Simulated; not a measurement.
**Energy of ZrB along an even scaling of the cell**

System: ZrB (2 atoms in the cell).
Method: Kohn-Sham DFT of a periodic cell, HSE06, built-in PAW, no spin polarisation.

The 6 runs differ only in the geometry, by an even scaling of the cell at fixed fractional positions. The structure derives from an entry of the Crystallography Open Database.

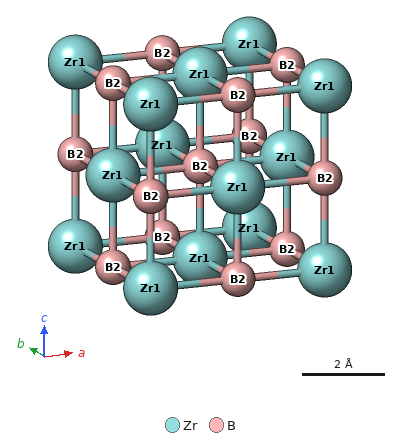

Figure 1. The structure of run 4 (ball-and-stick view of the cell 4 times as large as that of the calculation, set on its symmetry axes, seen slightly off an axis; atoms are numbered from 1 in the order of the input).

## Input of run 4
```yaml
crystal:
  lattice:
    - [0.0, 2.325, 2.325]
    - [2.325, 0.0, 2.325]
    - [2.325, 2.325, 0.0]
  atoms:
    - { symbol: Zr, position: [0.0, 0.0, 0.0] }
    - { symbol: B, position: [0.5, 0.5, 0.5] }
hamiltonian:
  xc: hse06
  pseudopotentials: { kind: paw }
kpoints:
  mp_grid: { grid: [6, 6, 6] }
scf:
  occupations: { method: fermi_dirac, width: 0.05 }
output:
  forces: true
  stress: true
  eigenvalues: true
```

Run 5 differs from it as follows:
```diff
-    - [0.0, 2.325, 2.325]
-    - [2.325, 0.0, 2.325]
-    - [2.325, 2.325, 0.0]
+    - [0.0, 2.3403977997, 2.3403977997]
+    - [2.3403977997, 0.0, 2.3403977997]
+    - [2.3403977997, 2.3403977997, 0.0]
```

## Results, with one run withheld

```tsv
run	volume per atom (Å³)	free energy per atom, from the lowest run given (meV)	pressure (GPa)
1	11.814	326.21	53.71
2	12.065	247.70	46.50
3	12.317	179.97	39.92
4	12.568	122.15	33.89
5	12.819	?	?
6	13.322	0.00	18.68
```

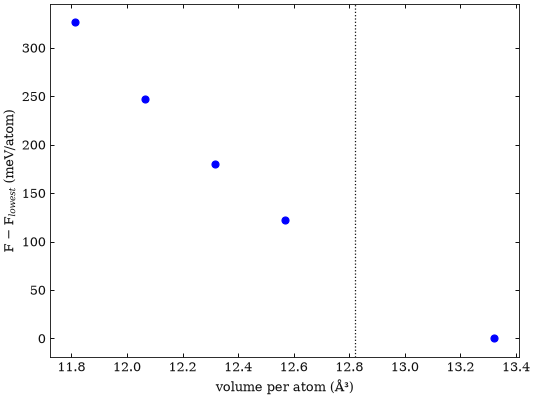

Figure 2. Free energy per atom of the runs given; the dotted line marks run 5.

Fit the runs given and predict run 5.

A cubic polynomial in V^(−2/3) (the Birch–Murnaghan form), fitted to the 5 runs given, misses them by at most 0.08 meV per atom. With x = V^(−2/3) − 0.18666 Å⁻², it reads F = 159.75 + 23533 x + 5.9641e+05 x² − 47877 x³ (meV per atom). At run 5 it gives 73.49 meV per atom, and the run itself gives 73.36. The slope of the fit gives a pressure −dF/dV of 28.37 GPa there, and the run prints 28.37 GPa. The fit has no minimum inside this range.

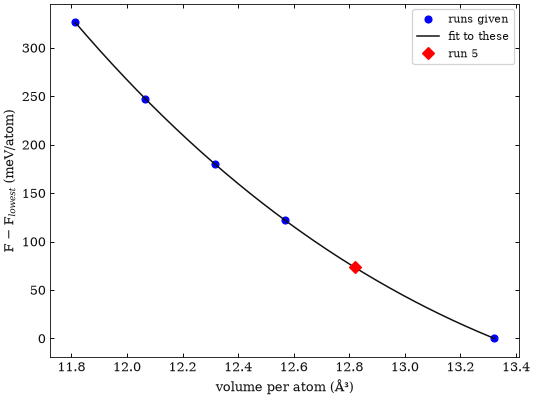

Figure 3. The fit and the withheld run.

## Output, shortened to warnings, some set-up lines, iterations and results (run 5)
```
Warning: output.stress: scf.convergence.dr2_threshold = 1e-7 eV (the SCF's general default) is looser than the 2e-10 eV advised for a printed stress (1e-10 eV for each atom of the cell: 2). What an SCF threshold leaves in a stress goes as its square root, and in the free energy as the threshold itself, and one threshold admits the most on a small cell: of the crystals measured, under no hybrid …
Warning: output.stress: scf.exx.energy_threshold = 1e-6 eV is looser than the 2e-8 eV advised for a stress under a hybrid functional (1e-8 eV for each atom of the cell: 2). Every SCF of the exchange loop can meet its threshold on dr2 while the loop round them stops early: no threshold on dr2 bounds what that leaves in the stress. Set scf.exx.energy_threshold to 2e-8 eV or tighter. The threshold …
Basis set: ecut = 420 eV, 531 PW (Γ), exchange–correlation on 48×48×48 points (8 copies of the dense FFT grid, shifted against one another)
Symmetry: 48 space group operations
k-points: 16 of 216
Initial density: superposition of atomic densities (neutral atoms: chi_scale 0, normalization atom), corrected by the library's trained network
[...]
SCF iter   1: F=—  HF=-4340.232272 eV  |F-HF|=—  |Δ(HF+E_count)|=         —  Δρ=3.18e-3  dr2=3.14e-3  ethr=1.77e-3  ⟨swp⟩=5.7  Hψ=777  notcnv=0
SCF iter   2: F=—  HF=-4340.231758 eV  |F-HF|=—  |Δ(HF+E_count)|=   5.15e-4  Δρ=1.33e-3  dr2=4.11e-4  ethr=2.10e-5  ⟨swp⟩=3.3  Hψ=531  notcnv=0  defer=1
SCF iter   3: F=—  HF=-4340.231732 eV  |F-HF|=—  |Δ(HF+E_count)|=   2.56e-5  Δρ=5.08e-4  dr2=6.41e-5  ethr=2.74e-6  ⟨swp⟩=3.0  Hψ=353  notcnv=0
SCF iter   4: F=—  HF=-4340.231724 eV  |F-HF|=—  |Δ(HF+E_count)|=   8.08e-6  Δρ=1.45e-4  dr2=2.56e-6  ethr=1.64e-8  ⟨swp⟩=2.6  Hψ=661  notcnv=0
SCF iter   5: F=—  HF=-4340.231724 eV  |F-HF|=—  |Δ(HF+E_count)|=   5.25e-7  Δρ=1.06e-5  dr2=1.24e-8  ethr=1.64e-8  ⟨swp⟩=2.1  Hψ=311  notcnv=0
[... 11 lines ...]
SCF iter   2: F=—  HF=-4342.602515 eV  |F-HF|=—  |Δ(HF+E_count)|=   1.34e-7  Δρ=1.52e-5  dr2=1.85e-7  ethr=3.41e-9  ⟨swp⟩=3.0  Hψ=358  notcnv=0
SCF iter   3: F=—  HF=-4342.602515 eV  |F-HF|=—  |Δ(HF+E_count)|=   6.10e-7  Δρ=1.59e-5  dr2=9.80e-8  ethr=6.59e-11  ⟨swp⟩=4.4  Hψ=546  notcnv=0
SCF iter   4: F=—  HF=-4342.602515 eV  |F-HF|=—  |Δ(HF+E_count)|=   3.72e-8  Δρ=6.68e-6  dr2=1.52e-8  ethr=6.59e-11  ⟨swp⟩=3.8  Hψ=380  notcnv=0  defer=1
SCF iter   5: F=-4342.602515 eV  HF=-4342.602515 eV  |F-HF|=2.97e-10  |Δ(HF+E_count)|=  5.16e-10  Δρ=9.92e-7  dr2=5.10e-10  ethr=6.59e-11  ⟨swp⟩=3.6  Hψ=384  notcnv=0
SCF 3 converged in 5 iterations: F = -4342.602515 eV  dr2 = 5.10e-10
  Residual-converged pass: ⟨swp⟩=2.5  Hψ=318  notcnv=0  max |occ|·‖R‖ = 2.4e-6 eV (tolerance 2.4e-6 eV)  dr2=5.12e-10  dr2_onsite=1.34e-11  max |Δocc| = 5.6e-12
hybrid outer 2: dexx = +9.772e-7 eV, tail = 2.82e-9 eV, Δε = 2.05e-3 eV (about 4.20e-5 eV left of the loop's levels)
hybrid SCF converged: 2 outer / 12 inner (+6 warm-up), last move |dexx| = 9.77e-7 eV, tail = 2.82e-9 eV
Stability not checked: this state was not tested for a lower state beside it, because the functional holds exact exchange (a hybrid, or Hartree-Fock), whose exchange loop this test does not read (fock_operator; see scf.lower_state_search)
Free energy (F): -4342.602515 eV
Frozen-core exchange: fock
Harris-Foulkes:  -4342.602515 eV  (|F-HF|=2.97e-10)
Internal energy: -4342.589390 eV  (E = F + TS)
E sigma→0 (E₀):  -4342.595953 eV
Entropy (-TS):   -0.013125 eV (-6.562 meV/atom)
Fermi energy:    13.870086 eV
--- Per-component energies (eV) ---
  E_band       = -72.424025
  E_kinetic    = 386.594483
  E_local      = -567.177695  (includes V_loc(G=0)·N_el)
  E_nonlocal   = 91.128679
  E_hartree    = 178.045613
  E_xc         = -158.246990
  E_vxc        = -185.771852  (∫ρ·V_xc dr)
  E_exx        = -36.745154  (= α·E_x^exact, valence–valence)
  E_paw        = -3036.100306  (= ΣΔE_a)
  E_vpaw       = -79.798483  (= ΣTr[D̂ρ^β])
  E_aug_tail   = 0.000019  (compensation charges beyond the density's cutoff)
  E_ewald      = -1199.681382
  E_core_change = -0.406656  (= ΣΔE_core)
  E_smearing   = -0.013125  (= −TS)
  E_closure    = 0.000000  (closes the sum)
  Σ components = -4342.602515   (vs F -4342.602515, Δ=0.00e0)
--- Forces (eV/Å), atoms counted from 1 ---
  atom   1  Zr     0.00000000    -0.00000000     0.00000000
  atom   2  B      0.00000000     0.00000000    -0.00000000
  max |Σ_I F_I| component: 1.02e-29 eV/Å
--- Stress (GPa, compression-positive) ---
       28.369157      -0.000000       0.000000
        0.000000      28.369157      -0.000000
        0.000000      -0.000000      28.369157
  P = ⅓ Tr σ = 28.3692 GPa (283.692 kbar)
```

Warnings of the run: the exchange loop's threshold is looser than advised for the stress; the SCF threshold is looser than advised for the printed stress.

Run times: 6 timed runs behind this (HSE06 single point; inputs of 2 atoms) needed 9.7 to 15 s of wall time each (median 11 s), on one NVIDIA H100 GPU, with 2 threads of AMD EPYC 7R13 (Zen 3). The hosts were shared with other jobs. The program was a development build.
